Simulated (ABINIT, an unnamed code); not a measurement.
# How the form of the self-energy moves the gap of CaF2 (Fluorite)

How much does the gap of CaF2 (Fluorite) depend on the approximation to the self-energy?

Main program and level: ABINIT 10.8.3; PBE and many-body steps on it, plane waves.

## (1) Set-up

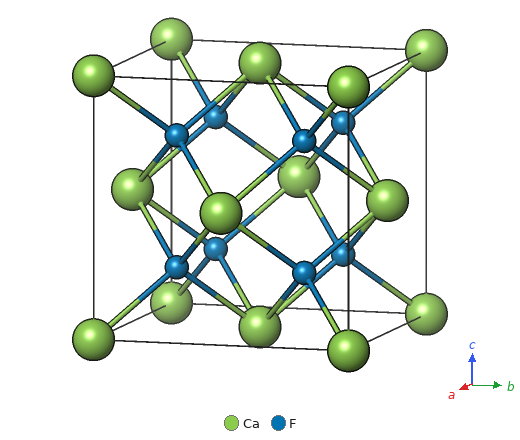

The starting structure, seen slightly off an axis (calcium green, fluorine blue). This picture shows the conventional cell, with its axes. Some periodic images of atoms are drawn too.

Structure file:

```cif
data_structure
_symmetry_space_group_name_H-M 'Fm-3m'
_symmetry_Int_Tables_number 225
_cell_length_a 5.4620
_cell_length_b 5.4620
_cell_length_c 5.4620
_cell_angle_alpha 90.000
_cell_angle_beta 90.000
_cell_angle_gamma 90.000
_cell_volume 162.95
loop_
_atom_site_label
_atom_site_type_symbol
_atom_site_symmetry_multiplicity
_atom_site_Wyckoff_symbol
_atom_site_fract_x
_atom_site_fract_y
_atom_site_fract_z
_atom_site_occupancy
Ca1 Ca 4 a 0.00000 0.00000 0.00000 1
F1 F 8 c 0.25000 0.75000 0.75000 1
```

The cell and positions come from the Crystallography Open Database and are kept as given unless a step says otherwise.

## (2) Empty states on the mesh, 6×6×6 mesh, 385 bands

This step: ABINIT 10.8.3; DFT, PBE, plane waves, norm-conserving pseudopotentials.

The sums over transitions need many empty states on a uniform mesh; this step solves for them.

File run.abi:

```
acell 3*1.0 Angstrom
rprim 
  -0.000000000000 2.731000000000 2.731000000000
  2.731000000000 0.000000000000 2.731000000000
  2.731000000000 2.731000000000 -0.000000000000
ntypat 2
znucl 20 9
natom 3
typat 1 2 2
xred 
  0.000000000000 0.000000000000 0.000000000000
  0.250000000000 0.250000000000 0.250000000000
  0.750000000000 0.750000000000 0.750000000000
pp_dirpath "pseudos"
pseudos "Ca.upf, F.upf"
ecut 36
ngkpt 6 6 6
nshiftk 1
shiftk 0 0 0
kptopt 1
chksymbreak 0
irdden 1
istwfk *1
nband 385
prtvol 0
optdriver 6
gwr_task "HDIAGO"
paral_kgb 0
occopt 1
indata_prefix "in"
outdata_prefix "out"
tmpdata_prefix "tmp"
```

The run is started by

```bash
OMP_NUM_THREADS=1 mpirun -n 4 abinit run.abi > log
```

The program printed:

```text
.Version 10.8.3 of ABINIT. v10.8.2 released Aug 2026.

 Symmetries : space group Fm -3 m (#225); Bravais cF (face-center cubic)
[... echo of the input left out ...]
== DATASET  1 ==================================================================
-   mpi_nproc: 4, omp_nthreads: 1 (-1 if OMP is not activated)

--- !DatasetInfo
iteration_state: {dtset: 1, }
dimensions: {natom: 3, nkpt: 16, mband: 385, nsppol: 1, nspinor: 1, nspden: 1, mpw: 2874, }
cutoff_energies: {ecut:  36.0, pawecutdg:  -1.0, }
[...]
Indirect band gap semiconductor
 Fundamental gap:     7.332 (eV)
   VBM:     1.210 (eV) at k: [ 5.0000E-01,  5.0000E-01,  0.0000E+00]
   CBM:     8.542 (eV) at k: [ 0.0000E+00,  0.0000E+00,  0.0000E+00]
 Direct gap:         7.585 (eV) at k: [ 0.0000E+00,  0.0000E+00,  0.0000E+00]

== END DATASET(S) ==============================================================
================================================================================

 -outvars: echo values of variables after computation  --------
           etotal      0.0000000000E+00
            nband         385
             nkpt          16
          spgroup         225
 [... the other variables as echoed above ...]

 Calculation completed.
```

The job ended after 66 s (4 MPI ranks of Intel Xeon 6975P-C (Granite Rapids), shared host; peak memory 2 GiB; 4.3 min of CPU time).

This step gave:

```yaml
gap: 7.332 eV
k_of_the_valence_top: 0.5, 0.5, 0
k_of_the_conduction_bottom: 0, 0, 0
least_direct_gap: 7.585 eV
k_points_computed: 16
lowest_point_of_the_top_converged_band_above_the_valence_top: 240.7299 eV
```

On this mesh the gap is 7.332 eV.

The density comes from a self-consistent run that is not shown.

## (3) Screening, 6×6×6 mesh, 161 bands, screening to 212.2 eV

The RPA dielectric matrix is built and inverted for each q.

This step: RPA screening on PBE, plane waves, norm-conserving pseudopotentials.

run.abi, as its differences from that of step 2:

```diff
@@ -21,10 +21,11 @@
 chksymbreak 0
-irdden 1
 istwfk *1
-nband 385
-prtvol 0
-optdriver 6
-gwr_task "HDIAGO"
-paral_kgb 0
 occopt 1
+irdwfk 1
+optdriver 3
+nband 161
+ecuteps 7.8
+inclvkb 2
+awtr 1
+symchi 1
 indata_prefix "in"
```

The program printed:

```text
.Version 10.8.3 of ABINIT. v10.8.2 released Aug 2026.

 Symmetries : space group Fm -3 m (#225); Bravais cF (face-center cubic)
[... echo of the input left out ...]
== DATASET  1 ==================================================================
-   mpi_nproc: 4, omp_nthreads: 1 (-1 if OMP is not activated)

--- !DatasetInfo
iteration_state: {dtset: 1, }
dimensions: {natom: 3, nkpt: 16, mband: 161, nsppol: 1, nspinor: 1, nspden: 1, mpw: 2874, }
cutoff_energies: {ecut:  36.0, pawecutdg:  -1.0, }
electrons: {nelect:   2.40000000E+01, charge:   0.00000000E+00, occopt:   1.00000000E+00, tsmear:   1.00000000E-02, }

 SCREENING: Calculation of the susceptibility and dielectric matrices

 Based on a program developped by R.W. Godby, V. Olevano, G. Onida, and L. Reining.
 Incorporated in ABINIT by V. Olevano, G.-M. Rignanese, and M. Torrent.
.Using double precision arithmetic ; gwpc =  8

[... cell and pseudopotentials left out ...]
--------------------------------------------------------------------------------

 ==== K-mesh for the wavefunctions ====
 Number of points in the irreducible wedge :    16
[... list of points left out ...]
 Together with 48 symmetry operations and time-reversal symmetry
 yields   216 points in the full Brillouin Zone.

 ==== Q-mesh for the screening function ====
 Number of points in the irreducible wedge :    16
[... list of points left out ...]
 Together with 48 symmetry operations and time-reversal symmetry
 yields   216 points in the full Brillouin Zone.

 setmesh: FFT mesh size selected  =    30x   30x   30
          total number of points  =        27000

 vcoul_init : cutoff-mode = AUXILIARY_FUNCTION
 q-points for optical limit:   1
     1)      0.000010    0.000020    0.000030

- screening: taking advantage of time-reversal symmetry
- Maximum band index for partially occupied states nbvw = 12
- Remaining bands to be divided among processors   nbcw = 149
- Number of bands treated by each node ~37

 Number of electrons calculated from density =   24.0000; Expected =   24.0000
 average of density, n =  0.087301
 r_s =    1.3984
 omega_plasma =   28.5013 [eV]

 calculating chi0 at frequencies [eV] :
  1    0.000000E+00    0.000000E+00
  2    0.000000E+00    2.850135E+01

--------------------------------------------------------------------------------
  q-point number  1        q = ( 0.000000, 0.000000, 0.000000) [r.l.u.]
--------------------------------------------------------------------------------
[... chi0 elements left out ...]
 For q-point:  0.000010 0.000020 0.000030
  dielectric constant =   2.1787
  dielectric constant without local fields =   2.3653

  Average fulfillment of the sum rule on Im[epsilon] for q-point    1 :     73.10  [%]
[... wings left out ...]
  q-point number  2        q = ( 0.166667, 0.000000, 0.000000) [r.l.u.]
--------------------------------------------------------------------------------
[... chi0 elements left out ...]
  Average fulfillment of the sum rule on Im[epsilon] for q-point    2 :     82.83  [%]

 [... 14 further q-points ...]
```

Elapsed: 5.5 min, on 4 MPI ranks; peak memory 2 GiB.

Numbers from this step:

* ε∞ with local fields, on this mesh, along the program's q direction: 2.179
* the same without local fields: 2.365
* plasma frequency: 28.50 eV
* plane waves in the screening matrix: 283

Local fields lower ε∞ by 8 %.

## (4) G0W0, Godby-Needs plasmon pole

The self-energy is evaluated for the states that the input lists, and the levels follow from it, in one-shot runs by the linearised quasiparticle equation.

This step: G0W0 on PBE, plane waves, norm-conserving pseudopotentials.

run.abi, as its differences from that of step 3:

```diff
@@ -24,8 +24,17 @@
 irdwfk 1
-optdriver 3
+optdriver 4
 nband 161
+gwcalctyp 0
+ecutsigx 36
+symsigma 1
+nkptgw 2
+kptgw 
+  0.5000000000 0.5000000000 0.0000000000
+  0.0000000000 0.0000000000 0.0000000000
+bdgw 
+  10 14
+  10 15
 ecuteps 7.8
-inclvkb 2
-awtr 1
-symchi 1
+irdscr 1
+ppmodel 1
 indata_prefix "in"
```

The program printed:

```text
.Version 10.8.3 of ABINIT. v10.8.2 released Aug 2026.

 Symmetries : space group Fm -3 m (#225); Bravais cF (face-center cubic)
[... echo of the input left out ...]
== DATASET  1 ==================================================================
-   mpi_nproc: 4, omp_nthreads: 1 (-1 if OMP is not activated)

--- !DatasetInfo
iteration_state: {dtset: 1, }
dimensions: {natom: 3, nkpt: 16, mband: 161, nsppol: 1, nspinor: 1, nspden: 1, mpw: 2874, }
cutoff_energies: {ecut:  36.0, pawecutdg:  -1.0, }
electrons: {nelect:   2.40000000E+01, charge:   0.00000000E+00, occopt:   1.00000000E+00, tsmear:   1.00000000E-02, }

 SIGMA: Calculation of the GW corrections

 Based on a program developped by R.W. Godby, V. Olevano, G. Onida, and L. Reining.
 Incorporated in ABINIT by V. Olevano, G.-M. Rignanese, and M. Torrent.
.Using double precision arithmetic ; gwpc =  8

[... cell and pseudopotentials left out ...]
--------------------------------------------------------------------------------

 ==== K-mesh for the wavefunctions ====
 Number of points in the irreducible wedge :    16
[... list of points left out ...]
 Together with 48 symmetry operations and time-reversal symmetry
 yields   216 points in the full Brillouin Zone.

 ==== Q-mesh for screening function ====
 Number of points in the irreducible wedge :    16
[... list of points left out ...]
 Together with 48 symmetry operations and time-reversal symmetry
 yields   216 points in the full Brillouin Zone.

 vcoul_init : cutoff-mode = AUXILIARY_FUNCTION
 q-points for optical limit:   1
     1)      0.000010    0.000020    0.000030
 setmesh: FFT mesh size selected  =    40x   40x   40
          total number of points  =        64000

 Number of electrons calculated from density =   24.0000; Expected =   24.0000
 average of density, n =  0.087301
 r_s =    1.3984
 omega_plasma =   28.5013 [eV]

 === KS Band Gaps ===
  >>>> For spin  1
   Minimum direct gap =   7.5850 [eV], located at k-point      :   0.0000  0.0000  0.0000
   Fundamental gap    =   7.3322 [eV], Top of valence bands at :   0.5000  0.5000  0.0000
                                       Bottom of conduction at :   0.0000  0.0000  0.0000
 SIGMA fundamental parameters:
 PLASMON POLE MODEL  1
 number of plane-waves for SigmaX                 2741
 number of plane-waves for SigmaC and W            283
 number of plane-waves for wavefunctions          2741
 number of bands                                   161
 number of independent spin polarizations            1
 number of spinorial components                      1
 number of k-points in IBZ                          16
 number of q-points in IBZ                          16
 number of symmetry operations                      48
 number of k-points in BZ                          216
 number of q-points in BZ                          216
 number of frequencies for dSigma/dE                 9
 frequency step for dSigma/dE [eV]                0.25
 number of omega for Sigma on real axis              0
 max omega for Sigma on real axis  [eV]           0.00
 zcut for avoiding poles [eV]                     0.10

 EPSILON^-1 parameters (SCR file):
 dimension of the eps^-1 matrix on file            283
 dimension of the eps^-1 matrix used               283
 number of plane-waves for wavefunctions          2741
 number of bands                                   161
 number of q-points in IBZ                          16
 number of frequencies                               2
 number of real frequencies                          1
 number of imag frequencies                          1

 matrix elements of self-energy operator (all in [eV])

 Perturbative Calculation

--- !SelfEnergy_ee
iteration_state: {dtset: 1, }
kpoint     : [   0.500,    0.500,    0.000, ]
spin       : 1
KS_gap     :    8.145
QP_gap     :   12.500
Delta_QP_KS:    4.355
data: !SigmaeeData |
     Band     E0 <VxcDFT>   SigX SigC(E0)      Z dSigC/dE  Sig(E)    E-E0       E
       10   0.851 -22.573 -30.137   4.902   0.814  -0.229 -24.739  -2.166  -1.315
       11   0.851 -22.573 -30.137   4.902   0.814  -0.229 -24.739  -2.166  -1.315
       12   1.210 -23.182 -30.767   4.986   0.813  -0.230 -25.296  -2.113  -0.904
       13   9.354 -13.312  -7.386  -3.368   0.876  -0.141 -11.070   2.242  11.596
       14  10.751 -15.901  -8.408  -3.998   0.872  -0.147 -12.853   3.048  13.799

--- !SelfEnergy_ee
iteration_state: {dtset: 1, }
kpoint     : [   0.000,    0.000,    0.000, ]
spin       : 1
KS_gap     :    7.585
QP_gap     :   10.662
Delta_QP_KS:    3.077
data: !SigmaeeData |
     Band     E0 <VxcDFT>   SigX SigC(E0)      Z dSigC/dE  Sig(E)    E-E0       E
       10   0.957 -22.744 -30.353   4.929   0.814  -0.229 -24.925  -2.181  -1.224
       11   0.957 -22.744 -30.353   4.929   0.814  -0.229 -24.925  -2.181  -1.224
       12   0.957 -22.744 -30.353   4.929   0.814  -0.229 -24.925  -2.181  -1.224
       13   8.542  -9.286  -5.120  -3.159   0.890  -0.124  -8.390   0.896   9.437
       14  10.399 -14.763  -7.265  -4.049   0.874  -0.144 -11.748   3.015  13.415
       15  10.399 -14.763  -7.265  -4.049   0.874  -0.144 -11.748   3.015  13.415

== END DATASET(S) ==============================================================
================================================================================

 -outvars: echo values of variables after computation  --------
           etotal      0.0000000000E+00
            nband         161
             nkpt          16
          spgroup         225
 [... the other variables as echoed above ...]

 Calculation completed.
```

The job ended after 34 s (4 MPI ranks; peak memory 2 GiB; 2.2 min of CPU time).

This step gave:

```yaml
g0w0_gap_on_the_points_computed: 10.34 eV
starting_gap_on_the_mesh: 7.332 eV
k_of_the_valence_top: 0.5, 0.5, 0
k_of_the_conduction_bottom: 0, 0, 0
z_at_the_valence_top: 0.813
z_at_the_conduction_bottom: 0.89
least_direct_g0w0_gap_on_the_computed_points: 10.66 eV
```

The gap on the mesh goes from 7.33 eV to 10.34 eV, a correction of +3.01 eV.

## (5) G0W0, Hybertsen-Louie plasmon pole

run.abi, as its differences from that of step 4:

```diff
@@ -38,3 +38,3 @@
 irdscr 1
-ppmodel 1
+ppmodel 2
 indata_prefix "in"
```

The program printed:

```text
.Version 10.8.3 of ABINIT. v10.8.2 released Aug 2026.

 Symmetries : space group Fm -3 m (#225); Bravais cF (face-center cubic)
[... echo of the input left out ...]
== DATASET  1 ==================================================================
-   mpi_nproc: 4, omp_nthreads: 1 (-1 if OMP is not activated)

--- !DatasetInfo
iteration_state: {dtset: 1, }
dimensions: {natom: 3, nkpt: 16, mband: 161, nsppol: 1, nspinor: 1, nspden: 1, mpw: 2874, }
cutoff_energies: {ecut:  36.0, pawecutdg:  -1.0, }
electrons: {nelect:   2.40000000E+01, charge:   0.00000000E+00, occopt:   1.00000000E+00, tsmear:   1.00000000E-02, }

 SIGMA: Calculation of the GW corrections

 Based on a program developped by R.W. Godby, V. Olevano, G. Onida, and L. Reining.
 Incorporated in ABINIT by V. Olevano, G.-M. Rignanese, and M. Torrent.
.Using double precision arithmetic ; gwpc =  8

[... cell and pseudopotentials left out ...]
--------------------------------------------------------------------------------

 ==== K-mesh for the wavefunctions ====
 Number of points in the irreducible wedge :    16
[... list of points left out ...]
 Together with 48 symmetry operations and time-reversal symmetry
 yields   216 points in the full Brillouin Zone.

 ==== Q-mesh for screening function ====
 Number of points in the irreducible wedge :    16
[... list of points left out ...]
 Together with 48 symmetry operations and time-reversal symmetry
 yields   216 points in the full Brillouin Zone.

 vcoul_init : cutoff-mode = AUXILIARY_FUNCTION
 q-points for optical limit:   1
     1)      0.000010    0.000020    0.000030
 setmesh: FFT mesh size selected  =    40x   40x   40
          total number of points  =        64000

 Number of electrons calculated from density =   24.0000; Expected =   24.0000
[...]
number of omega for Sigma on real axis              0
 max omega for Sigma on real axis  [eV]           0.00
 zcut for avoiding poles [eV]                     0.10

 EPSILON^-1 parameters (SCR file):
 dimension of the eps^-1 matrix on file            283
 dimension of the eps^-1 matrix used               283
 number of plane-waves for wavefunctions          2741
 number of bands                                   161
 number of q-points in IBZ                          16
 number of frequencies                               2
 number of real frequencies                          1
 number of imag frequencies                          1

 matrix elements of self-energy operator (all in [eV])

 Perturbative Calculation

--- !SelfEnergy_ee
iteration_state: {dtset: 1, }
kpoint     : [   0.500,    0.500,    0.000, ]
spin       : 1
KS_gap     :    8.145
QP_gap     :   13.171
Delta_QP_KS:    5.026
data: !SigmaeeData |
     Band     E0 <VxcDFT>   SigX SigC(E0)      Z dSigC/dE  Sig(E)    E-E0       E
       10   0.851 -22.573 -30.137   4.127   0.877  -0.141 -25.586  -3.014  -2.162
       11   0.851 -22.573 -30.137   4.127   0.877  -0.141 -25.586  -3.014  -2.162
       12   1.210 -23.182 -30.767   4.210   0.876  -0.141 -26.139  -2.957  -1.748
[...]
--- !SelfEnergy_ee
iteration_state: {dtset: 1, }
kpoint     : [   0.000,    0.000,    0.000, ]
spin       : 1
KS_gap     :    7.585
QP_gap     :   11.295
Delta_QP_KS:    3.710
data: !SigmaeeData |
     Band     E0 <VxcDFT>   SigX SigC(E0)      Z dSigC/dE  Sig(E)    E-E0       E
[...]
14  10.399 -14.763  -7.265  -4.341   0.903  -0.107 -11.913   2.850  13.250
       15  10.399 -14.763  -7.265  -4.341   0.903  -0.107 -11.913   2.850  13.250

== END DATASET(S) ==============================================================
================================================================================

 -outvars: echo values of variables after computation  --------
           etotal      0.0000000000E+00
            nband         161
             nkpt          16
          spgroup         225
 [... the other variables as echoed above ...]

 Calculation completed.
```

Wall time 35 s (4 MPI ranks); peak memory 1.9 GiB.

Numbers from this step:

| Quantity | Value |
| --- | --- |
| G0W0 gap on the points computed | 10.98 eV |
| starting gap on the mesh | 7.332 eV |
| k of the valence top | 0.5, 0.5, 0 |
| k of the conduction bottom | 0, 0, 0 |
| Z at the valence top | 0.876 |
| Z at the conduction bottom | 0.918 |
| least direct G0W0 gap on the computed points | 11.29 eV |

Against G0W0 in ABINIT (6×6×6 mesh, 161 bands, screening to 212.2 eV, Godby-Needs plasmon pole), the gap moves by +0.636 eV.

## (6) G0W0, Engel-Farid plasmon pole

run.abi, as its differences from that of step 5:

```diff
@@ -38,3 +38,3 @@
 irdscr 1
-ppmodel 2
+ppmodel 4
 indata_prefix "in"
```

The program printed:

```text
.Version 10.8.3 of ABINIT. v10.8.2 released Aug 2026.

 Symmetries : space group Fm -3 m (#225); Bravais cF (face-center cubic)
[... echo of the input left out ...]
== DATASET  1 ==================================================================
-   mpi_nproc: 4, omp_nthreads: 1 (-1 if OMP is not activated)

--- !DatasetInfo
iteration_state: {dtset: 1, }
dimensions: {natom: 3, nkpt: 16, mband: 161, nsppol: 1, nspinor: 1, nspden: 1, mpw: 2874, }
cutoff_energies: {ecut:  36.0, pawecutdg:  -1.0, }
[...]
Band     E0 <VxcDFT>   SigX SigC(E0)      Z dSigC/dE  Sig(E)    E-E0       E
[...]
14  10.399 -14.763  -7.265  -4.156   0.879  -0.138 -11.825   2.938  13.337
       15  10.399 -14.763  -7.265  -4.156   0.879  -0.138 -11.825   2.938  13.337

== END DATASET(S) ==============================================================
================================================================================

 -outvars: echo values of variables after computation  --------
           etotal      0.0000000000E+00
            nband         161
             nkpt          16
          spgroup         225
 [... the other variables as echoed above ...]

 Calculation completed.
```

Run time: 19 s. Hardware: 4 MPI ranks; peak memory 1.9 GiB; 74 s of CPU time.

Numbers from this step:

```yaml
g0w0_gap_on_the_points_computed: 10.46 eV
starting_gap_on_the_mesh: 7.332 eV
k_of_the_valence_top: 0.5, 0.5, 0
k_of_the_conduction_bottom: 0, 0, 0
least_direct_g0w0_gap_on_the_computed_points: 10.79 eV
```

Against G0W0 in ABINIT (6×6×6 mesh, 161 bands, screening to 212.2 eV, Godby-Needs plasmon pole), the gap moves by +0.124 eV.

(Part 1 of 2 ends here.)

[Paths, hosts, dates, memory and timing lines, banners, echoed tables and standing remarks are left out of the program output.]

[Logs are printed without paths, hosts, clocks, repeated set-up lines and the standing remarks that a program may print on its own settings, such as how far it seeks lower states.]

[Runs of the session that timed out or met a known fault of the program may be left out.]

[Hosts, paths, dates, database ids (printed as entryN), source tags and the programs' standing remarks are cut or masked in the printed files.]

[G0W0 gaps are taken among the corrected bands and points alone; a level outside them can change the order at an edge.]

[Where the unnamed code stands beside ABINIT at settings called matched, ABINIT's density can come from a denser mesh and the files from another edition; pairs whose starting gaps differed by over 0.03 eV were left out, so agreement reads better than it is.]
